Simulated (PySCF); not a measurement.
**HF/3-21G run of SiO (SMILES O=[Si])**

What is the vertical singlet–triplet gap of SiO at HF/3-21G? 

The calculation is run with PySCF 2.14.0.

5 further runs of the same task are left out: 5 set aside as unsound or not needed.

**Experimental background.**

The adiabatic ionisation energy of gaseous SiO is estimated as $11.59 \pm 0.01$ eV from 1+1 REMPI of a laser-ablated plume in a Paul trap, allowing for a lowering of the threshold by the trap field of at most about 17 meV [1]. An earlier photoelectron value, quoted in the same work, is $11.61 \pm 0.01$ eV [1]. The two agree within their uncertainties, though the photoelectron value is reported to disagree with an earlier fit to a Rydberg series [1].

The $A\,^1\Pi \leftarrow X\,^1\Sigma^+$ absorption of SiO in solid neon is a vibrational progression that starts at about 235 nm at 6 K [2] and extends to shorter wavelengths. A very weak progression from laser-vaporised $\mathrm{Mg_2SiO_4}$, also in neon, originates at 234 nm at 6.3 K [3]. In the gas, REMPI places the (5,0) band at 213.977 nm and the (6,0) band at 210.47 nm [1]. These are origins and single vibronic bands, not vertical excitation energies.

The Si–O stretching fundamental in solid neon lies at 1228 $\mathrm{cm^{-1}}$ at 6.3 K [3]; a second study, at 6.5 K, finds 1228.5 $\mathrm{cm^{-1}}$ in one experiment and 1228.0 $\mathrm{cm^{-1}}$ in the others [4]. Anharmonicity puts the harmonic wavenumber of the free molecule roughly 12 $\mathrm{cm^{-1}}$ above its fundamental.

Sources

[1] "IP determination and 1+1 REMPI spectrum of SiO at 210-220 nm with implications for SiO$^{+}$ ion trap loading" (2017, arXiv:1710.08905)
[2] "Formation of silicon oxide grains at low temperature" (2013, arXiv:1312.5517)
[3] "Cold condensation of dust in the ISM" (2015, arXiv:1502.00388)
[4] "Separate silicate and carbonaceous solids formed from mixed atomic and molecular species diffusing in neon ice" (2020, arXiv:2002.10728)

The runs below aren't set against these values.

## (1) The system as given

The species is SiO (2 atoms), meant as a singlet with charge 0. SMILES: `O=[Si]`. Geometry: relaxed at PBE0-D4/def2-TZVP.

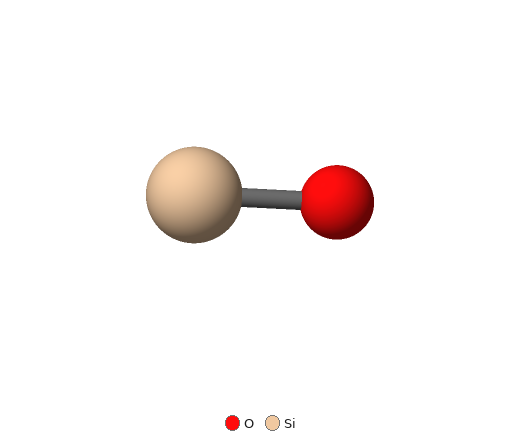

The structure, seen from a chosen angle (oxygen red, silicon light orange).

## (2) The energy at HF/3-21G

Contents of geometry.xyz:

```xyz
2

O     -0.640700     0.231500    -0.324000
Si     0.640700    -0.231500     0.324000
```

Contents of run.py:

```python
from pyscf import gto, scf

system = gto.M(
    atom='geometry.xyz',
    charge=0,
    basis='3-21g',
    verbose=4,
    max_memory=1860,
)

mf = scf.RHF(system)
mf.conv_tol = 1e-10
mf.kernel()
if not mf.converged:
    mf = mf.newton().run(mf.mo_coeff, mf.mo_occ)

etot = mf.e_tot
print('E(%s) = %.9f' % ('HF', etot))
```

Started as:

```bash
OMP_NUM_THREADS=1 python run.py
```

The log of the run:

```text
PySCF version 2.14.0

[INPUT] num. atoms = 2
[INPUT] num. electrons = 22
[INPUT] charge = 0
[INPUT] spin (= nelec alpha-beta = 2S) = 0
[INPUT] symmetry False subgroup None
[INPUT] Mole.unit = angstrom
[INPUT] Symbol           X                Y                Z      unit          X                Y                Z       unit  Magmom
[INPUT]  1 O     -0.640700000000   0.231500000000  -0.324000000000 AA   -1.210747528009   0.437471597837  -0.612271264359 Bohr   0.0
[INPUT]  2 Si     0.640700000000  -0.231500000000   0.324000000000 AA    1.210747528009  -0.437471597837   0.612271264359 Bohr   0.0

nuclear repulsion = 39.2833323697854
number of shells = 12
number of NR pGTOs = 42
number of NR cGTOs = 22
basis = 3-21g
ecp = {}

******** <class 'pyscf.scf.hf.RHF'> ********
method = RHF
initial guess = minao
damping factor = 0
level_shift factor = 0
DIIS = <class 'pyscf.scf.diis.CDIIS'>
diis_start_cycle = 1
diis_space = 8
diis_damp = 0
SCF conv_tol = 1e-10
SCF conv_tol_grad = None
SCF max_cycles = 50
direct_scf = True
direct_scf_tol = 1e-13
Set gradient conv threshold to 1e-05
Initial guess from minao.
init E= -361.505610469557
  HOMO = -0.332627965835071  LUMO = -0.00987763203709495  gap/eV = 8.78248
cycle= 1 E= -361.699846553713  delta_E= -0.194  |g|= 0.758  |ddm|= 1.53
  HOMO = -0.281613075636915  LUMO = 0.0857253431139782  gap/eV = 9.99579
cycle= 2 E= -361.620113057846  delta_E= 0.0797  |g|= 1.04  |ddm|= 1.25
  HOMO = -0.42352644793624  LUMO = 0.0540664414350845  gap/eV = 12.99596
cycle= 3 E= -361.844539775671  delta_E= -0.224  |g|= 0.0244  |ddm|= 0.655
  HOMO = -0.424564673283804  LUMO = 0.0633915378384305  gap/eV = 13.27796
cycle= 4 E= -361.844853547267  delta_E= -0.000314  |g|= 0.00809  |ddm|= 0.0485
  HOMO = -0.424547510912244  LUMO = 0.0633352110131548  gap/eV = 13.27597
cycle= 5 E= -361.844877334265  delta_E= -2.38e-05  |g|= 0.00113  |ddm|= 0.0122
  HOMO = -0.424913333649453  LUMO = 0.0629997396433646  gap/eV = 13.27679
cycle= 6 E= -361.844878015161  delta_E= -6.81e-07  |g|= 0.000297  |ddm|= 0.00184
  HOMO = -0.424927591210944  LUMO = 0.0630359793623354  gap/eV = 13.27817
cycle= 7 E= -361.84487808515  delta_E= -7e-08  |g|= 0.000138  |ddm|= 0.000711
  HOMO = -0.424948191597785  LUMO = 0.063041234080609  gap/eV = 13.27887
cycle= 8 E= -361.844878094615  delta_E= -9.47e-09  |g|= 2.04e-05  |ddm|= 0.000321
  HOMO = -0.424951208494268  LUMO = 0.0630410840606857  gap/eV = 13.27895
cycle= 9 E= -361.844878094814  delta_E= -1.98e-10  |g|= 9.27e-07  |ddm|= 5.54e-05
  HOMO = -0.424951213107942  LUMO = 0.0630409744994601  gap/eV = 13.27894
cycle= 10 E= -361.844878094814  delta_E= -7.39e-13  |g|= 1.69e-07  |ddm|= 1.94e-06
  HOMO = -0.424951208934639  LUMO = 0.063040961479604  gap/eV = 13.27894
Extra cycle  E= -361.844878094814  delta_E= 5.12e-13  |g|= 9.93e-08  |ddm|= 3.95e-07
converged SCF energy = -361.844878094814
E(HF) = -361.844878095
```

Run time: 0.6 s. Hardware: 1 thread of Arm Neoverse V1, shared host; peak memory 0.099 GiB.

## (3) The triplet at the same level

Contents of calc.py:

```python
from pyscf import gto

system = gto.M(
    atom='''
O     -0.640700     0.231500    -0.324000
Si     0.640700    -0.231500     0.324000
''',
    verbose=4,
    basis='3-21g',
    charge=0,
    spin=2,
    max_memory=1860,
)

mf = system.UHF()
mf.conv_tol = 1e-10
mf.kernel()
if not mf.converged:
    mf = mf.newton().run(mf.mo_coeff, mf.mo_occ)

e_final = mf.e_tot
print(f'total energy: {e_final:.8f} hartree')
```

Started as:

```bash
OMP_NUM_THREADS=1 python calc.py
```

The log of the run:

```text
PySCF version 2.14.0

[INPUT] num. atoms = 2
[INPUT] num. electrons = 22
[INPUT] charge = 0
[INPUT] spin (= nelec alpha-beta = 2S) = 2
[INPUT] symmetry False subgroup None
[INPUT] Mole.unit = angstrom
[INPUT] Symbol           X                Y                Z      unit          X                Y                Z       unit  Magmom
[INPUT]  1 O     -0.640700000000   0.231500000000  -0.324000000000 AA   -1.210747528009   0.437471597837  -0.612271264359 Bohr   0.0
[INPUT]  2 Si     0.640700000000  -0.231500000000   0.324000000000 AA    1.210747528009  -0.437471597837   0.612271264359 Bohr   0.0

nuclear repulsion = 39.2833323697854
number of shells = 12
number of NR pGTOs = 42
number of NR cGTOs = 22
basis = 3-21g
ecp = {}

******** <class 'pyscf.scf.uhf.UHF'> ********
method = UHF
initial guess = minao
damping factor = 0
level_shift factor = 0
DIIS = <class 'pyscf.scf.diis.CDIIS'>
diis_start_cycle = 1
diis_space = 8
diis_damp = 0
SCF conv_tol = 1e-10
SCF conv_tol_grad = None
SCF max_cycles = 50
direct_scf = True
direct_scf_tol = 1e-13
number electrons alpha = 12  beta = 10
Set gradient conv threshold to 1e-05
init E= -361.505610469557

[... the frontier-level lines of each cycle are left out ...]


[... 74 lines left out ...]
converged SCF energy = -361.71144886815  <S^2> = 2.0141504  2S+1 = 3.0094188
total energy: -361.71144887 hartree
```

It took 0.92 s on 1 thread of Arm Neoverse V1, shared host; peak memory 0.12 GiB.

## (4) What came out

Level: HF/3-21G.

```
                                        quantity          value
                           singlet: total energy  -361.84488 Eh
                          singlet: dipole moment         2.91 D
                            singlet: HOMO energy      -11.56 eV
                            singlet: LUMO energy        1.72 eV
                          singlet: HOMO–LUMO gap       13.28 eV
                           triplet: total energy  -361.71145 Eh
                          triplet: dipole moment         1.40 D
     triplet: HOMO energy (highest over α and β)       -6.81 eV
      triplet: LUMO energy (lowest over α and β)       -0.20 eV
                                   triplet: ⟨S²⟩          2.014
vertical energy of the triplet above the singlet       3.631 eV
```

In words: At this shape the triplet lies 3.63 eV (84 kcal/mol) above the singlet.
